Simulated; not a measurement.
**Run report: CO, single-point calculation**

- system: CO (molecule in a box, 2 atoms in the cell)
- method: DFT PBE+D3(BJ), scalar-relativistic, plane waves, PAW, no spin polarisation

The structure derives from an entry of the Crystallography Open Database. It belongs to a series of runs on one base structure; here: the molecular layer at its places in the relaxed adsorbed structure. Figures and captions count atoms from 1; the log counts them from 0 in places.

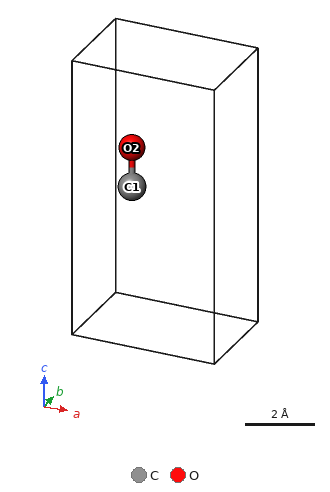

Figure 1. The input geometry (ball-and-stick view of the cell of the calculation, with the vacuum cut short, seen slightly off an axis; atoms are numbered from 1 in the order of the input).

Input file:
```yaml
crystal:
  lattice:
    - [5.6574267962, 0.0, 0.0]
    - [-2.8287133981, 4.8994753256, 0.0]
    - [0.0, 0.0, 23.774087045]
  atoms:
    - { symbol: C, position: [0.1641509718, -0.1607440711, 0.6466769632] }
    - { symbol: O, position: [0.1641603037, -0.1622727745, 0.6958796275] }
basis:
  ecutwfc: 420
kpoints:
  mp_grid: { grid: [3, 3, 1] }
hamiltonian:
  xc: pbe
  dispersion: d3bj
scf:
  occupations: { method: gaussian, width: 0.05 }
output:
  forces: true
  eigenvalues: true
  write_density: true
  volumetric_format: npy
efield:
  axis: 3
  dipole_correction: true
  ramp_width: 0.04
```

Command:
```bash
dft run input.yaml --threads 2 --pin off --max-ram 6144MiB --backend cpu --events-out ev --progress --plain --runs-dir out
```

The program's output:
```
Warning: the atoms were moved onto the symmetric positions of the space group found under crystal.symmetry.tolerance 1.0e-5 (fractional; no operation is sought that the atoms, as they stand in a round, miss by more than twice it, and no atom is moved by as much as it), and the run uses the moved positions. Before a round's move an operation carried an atom to 4.57e-5 Å from where it should land, the largest such distance. Atom 0 (counting from 0) moved farthest, by 2.29e-5 Å; the longest move in fractions of the cell, of whichever atom, is 0.52 of the tolerance, in 1 round. To run the atoms as typed, lower crystal.symmetry.tolerance until the operations that they miss are no longer found, or set crystal.symmetry.detect: false (a key that needs symmetry detection or time reversal refuses this as the deck is read). The positions used, in the order of the run's atom list: position: [0.16415563775, -0.16074173812499998, 0.6466769632]; position: [0.16415563775, -0.162275107475, 0.6958796275]; The lattice was moved too: crystal.lattice keeps the space group found at crystal.symmetry.tolerance 1.0e-5 only nearly: the operation that it misses by the most changes a squared length by the fraction 1.41e-11. The run uses the lattice that is a stretch of the typed one, with no rotation, onto the one that keeps every operation to a double's rounding (on a very oblique basis the stretch itself rounds by more); the deck's lattice vector that moved farthest moved by 2.00e-11 Å. To run the lattice as typed, set crystal.symmetry.detect: false, as for the atoms. crystal.lattice made exact, in Å and degrees: [[5.657426796217317, -9.997971812890497e-12, 0.0], [-2.828713398117317, 4.899475325590002, 0.0], [0.0, 0.0, 23.774087045]]. Pasted over the deck's crystal.lattice, beside positions in fractional coordinates, it runs the same cell (given as lengths and angles, that cell in the form's own orientation, a rigid turn of the misfit's size from the one run here, for which a checkpoint.post_process_only pass over this run's state can be refused: where this run relaxes nothing, give such a pass this deck's own crystal.lattice, as typed; behind a relaxation, as crystal.lattice, the state's own cell, identity.cell in its checkpoint.json), and a matrix so pasted ends this notice, except on a very skew basis of the lattice, where the rounding of the pasted numbers themselves can read as a misfit: the cell is then moved again, and that move is told again. The lattice as run is in this notice's lattice.as_run_ang field (Run.prep()["deck_notices"] in Python, the deck_notice line of an events file, deck_notices of dft run --dry-run=json, or deck_notices in record.json in the deck's checkpoint.write directory).
Engine: dft, aarch64-unknown-linux-gnu
Pseudopotentials: kind: paw
Pseudopotential: C, paw, valence charge 4, recommended cutoff 420 eV (normal), C.paw
Pseudopotential: O, paw, valence charge 6, recommended cutoff 420 eV (normal), O.paw
Functional definition: PBE
  parameter kappa = 0.804
  parameter beta = 0.06672455060314922
  exchange = pbe_x(kappa = kappa, mu = beta*pi^2/3)
  correlation = pbe_c(beta = beta)
Crystal: 2 atoms, lattice volume = 658.980 Å³
Basis set: ecut = 420 eV, 12847 PW (Γ), exchange–correlation on 80×80×320 points (8 copies of the dense FFT grid, shifted against one another)
Bands: 9, of which v1, the nominal top of the filled ones, is band 5 counted from 1 (4 counted from 0)
Symmetry: 2 space group operations
Space group: Cm (ITA 8), of the structure as read, at distance tolerance 8.7e-5 Å
k-points: 4 of 9 (time reversal used)
Non-local potential: C, projectors of the file, l = 0: 2, l = 1: 2, l = 2: 1
Non-local potential: O, projectors of the file, l = 0: 2, l = 1: 2, l = 2: 1
PAW form: soft (Blöchl's): semilocal exchange-correlation on the pseudo side does not see the compensation charge
PAW one-centre angular grid: C, 110 points (default); XC on 64 Gauss nodes
PAW one-centre angular grid: O, 110 points (default); XC on 64 Gauss nodes
Initial density: superposition of atomic densities (neutral atoms: chi_scale 0, normalization atom), corrected by the library's trained network
Initial wavefunctions: pseudopotential atomic-orbital guess
Functional: x = pbe(κ = 0.804, μ = 0.2195149727645171), c = pbe(β = 0.06672455060314922)
SCF iter   1: F=—  HF=-816.561736 eV  |F-HF|=—  |Δ(HF+E_count)|=         —  Δρ=1.81e-3  dr2=2.28e-2  ethr=1.77e-3  p=-0.038 e·Å  D=-1.04e-2 V/Å  ΔV_dip=0.25 eV  dr2_dipole=1.24e-3  V_vac-E_F(+/−)=6.06/5.81 eV  ⟨swp⟩=7.0  Hψ=272  notcnv=0
efield: sawtooth ramp at fractional position 0.1513 (placed from the atoms, in the widest stretch of the axis that holds none; the zero of the levels goes with the place), width 0.0400; the density the first Hamiltonian is built on has a dipole p = -0.038 e·Å; the dipole correction subtracts the counter field D = -1.04e-2 V/Å, which shifts the + side's vacuum level by +0.25 eV against the − side's; the planar-averaged density in the ramp window peaks in size at 2.4e-7 e/Å³
preconditioner: auto → Resta (q_TF=auto, 1.358 Å⁻¹)  ε∞=1.2  [insulator: Δε(μ)=6.654 eV  Ē_g=10.463 eV  σ=0.050 eV  W_gap=1.00  n_scr=28 (ndim 8)  ℏωp=4.1 eV  f_vac=0.879  D(μ)=0.00/eV (n_scr^D=0)  ε∞_Penn≈1.2  vacuum switching on, ρ_ref=7.9e-3 e/Å³]
SCF iter   2: F=—  HF=-816.566902 eV  |F-HF|=—  |Δ(HF+E_count)|=   5.17e-3  Δρ=2.17e-3  dr2=3.09e-2  ethr=2.28e-4  p=0.008 e·Å  D=2.06e-3 V/Å  ΔV_dip=-0.05 eV  dr2_dipole=1.54e-4  V_vac-E_F(+/−)=5.91/5.96 eV  ⟨swp⟩=2.8  Hψ=111  notcnv=0
SCF iter   3: F=—  HF=-816.561108 eV  |F-HF|=—  |Δ(HF+E_count)|=   5.79e-3  Δρ=3.59e-4  dr2=6.25e-4  ethr=2.28e-4  p=-0.004 e·Å  D=-1.01e-3 V/Å  ΔV_dip=0.02 eV  dr2_dipole=7.90e-5  V_vac-E_F(+/−)=5.97/5.94 eV  ⟨swp⟩=3.0  Hψ=64  notcnv=0
SCF iter   4: F=—  HF=-816.562193 eV  |F-HF|=—  |Δ(HF+E_count)|=   1.08e-3  Δρ=6.31e-5  dr2=1.31e-5  ethr=6.25e-6  p=0.014 e·Å  D=3.96e-3 V/Å  ΔV_dip=-0.09 eV  dr2_dipole=7.91e-7  V_vac-E_F(+/−)=5.91/6.01 eV  ⟨swp⟩=3.0  Hψ=64  notcnv=0
SCF iter   5: F=—  HF=-816.562255 eV  |F-HF|=—  |Δ(HF+E_count)|=   6.20e-5  Δρ=1.82e-5  dr2=1.04e-6  ethr=1.31e-7  p=0.016 e·Å  D=4.50e-3 V/Å  ΔV_dip=-0.11 eV  dr2_dipole=8.96e-9  V_vac-E_F(+/−)=5.90/6.01 eV  ⟨swp⟩=2.8  Hψ=72  notcnv=0
SCF iter   6: F=-816.562261 eV  HF=-816.562261 eV  |F-HF|=4.53e-9  |Δ(HF+E_count)|=   6.89e-6  Δρ=1.93e-6  dr2=1.13e-8  ethr=1.00e-9  p=0.017 e·Å  D=4.57e-3 V/Å  ΔV_dip=-0.11 eV  dr2_dipole=1.62e-11  V_vac-E_F(+/−)=5.90/6.01 eV  ⟨swp⟩=10.0  Hψ=226  notcnv=0
SCF 1 converged in 6 iterations: F = -816.562261 eV  dr2 = 1.13e-8
  greatest PAW one-centre occupation: 0.891 electrons in one spin orbital (limit 2), on the O atom at site 1 (counted from 0), in its partial waves of l = 0
SCF converged after 6 iterations
Free energy (F): -816.562261 eV
Harris-Foulkes:  -816.562261 eV  (|F-HF|=4.53e-9)
Internal energy: -816.562261 eV  (E = F + TS)
E sigma→0 (E₀):  -816.562261 eV
Fermi energy:    -5.609994 eV
Dipole field:    D = 0.004569 V/Å  (p = 0.016638 e·Å, saw-weighted, corrected)
Work function:   Φ+ = 5.9034 eV   Φ− = 6.0120 eV
Levels:          The Fermi level and band energies are counted from a zero that moves with the ramp; work functions are not
--- Per-component energies (eV) ---
  E_band       = -148.262848
  E_kinetic    = 250.842356
  E_local      = -2047.129203  (includes V_loc(G=0)·N_el)
  E_nonlocal   = 77.171067
  E_hartree    = 879.204059
  E_xc         = -116.821353
  E_vxc        = -146.656745  (∫ρ·V_xc dr)
  E_paw        = -256.083204  (= ΣΔE_a)
  E_vpaw       = -40.894609  (= ΣTr[D̂ρ^β])
  E_aug_tail   = 0.002411  (compensation charges beyond the density's cutoff)
  E_efield     = 0.000038  (sawtooth field / dipole correction)
  E_vefield    = -0.005268  (∫n·V_field dr)
  E_ewald      = 396.268964
  E_disp       = -0.017396  (pairwise vdW)
  E_smearing   = -0.000000  (= −TS)
  E_closure    = 0.000000  (closes the sum)
  Σ components = -816.562261   (vs F -816.562261, Δ=0.00e0)
--- Forces (eV/Å), atoms counted from 1 ---
  atom   1  C      0.01278674    -0.02214728     3.47343148
  atom   2  O     -0.01278819     0.02214980    -3.47343007
  max |Σ_I F_I| component: 2.51e-6 eV/Å
--- Band table (eV) ---
  k-point 0: bands = ["-28.5714", "-13.9738", "-11.3155", "-11.3155", "-8.9617", "-2.1285", "-2.1285", "-0.5472", "0.1629"]
  k-point 1: bands = ["-28.5713", "-13.9727", "-11.3284", "-11.3188", "-8.9403", "-2.2900", "-2.1570", "0.1513", "0.8813"]
  k-point 2: bands = ["-28.5713", "-13.9727", "-11.3284", "-11.3188", "-8.9403", "-2.2900", "-2.1570", "0.1513", "0.8813"]
  k-point 3: bands = ["-28.5712", "-13.9720", "-11.3278", "-11.3278", "-8.9295", "-2.2668", "-2.2668", "1.2019", "1.2019"]
```

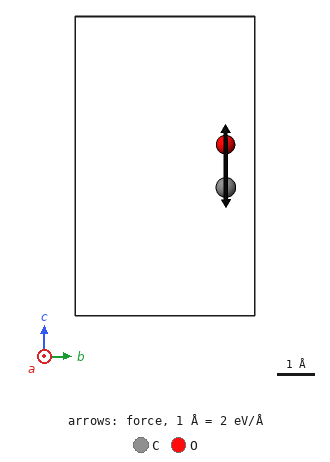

Figure 2. Forces on the atoms as black arrows (ball-and-stick view of the cell of the calculation, with the vacuum cut short, along the a axis; atoms are numbered from 1 in the order of the input). The largest act on C1 (3.47 eV/Å); O2 (3.47 eV/Å). The geometry is not a stationary point of this energy.

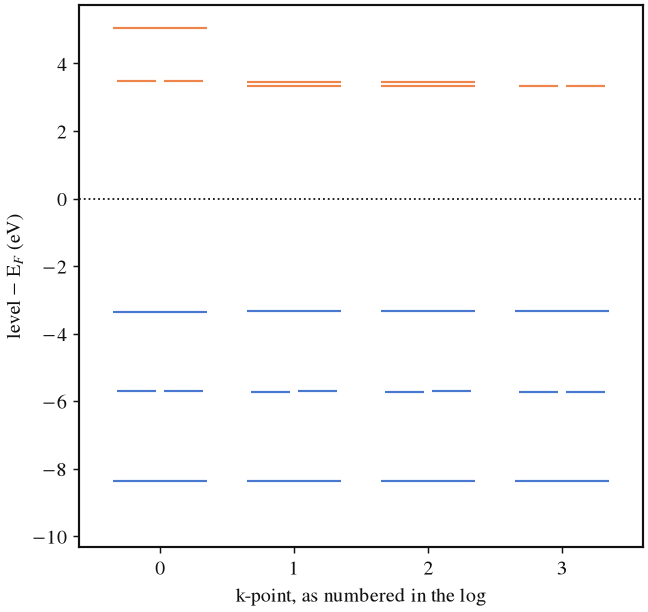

Figure 3. Kohn–Sham levels near the Fermi level (dotted) at the few k-points that the log prints; levels within 0.02 eV of each other stand side by side. Among these points the highest filled and lowest empty levels are 6.64 eV apart, which is the gap on the mesh.

Summary:

```tsv
quantity	value
outcome	converged
electrons treated	10
free energy	−816.5623 eV
Fermi energy	−5.610 eV
gap on the k-point mesh	6.64 eV
largest force (length of the vector)	3.474 eV/Å
hardware	2 threads of Arm Neoverse V1, 24 GiB of memory available, shared host
wall time	2.3 s (CPU time 4.2 s)
peak memory	0.56 GiB
```

Notes:

The program warns: the structure was made exactly symmetric.
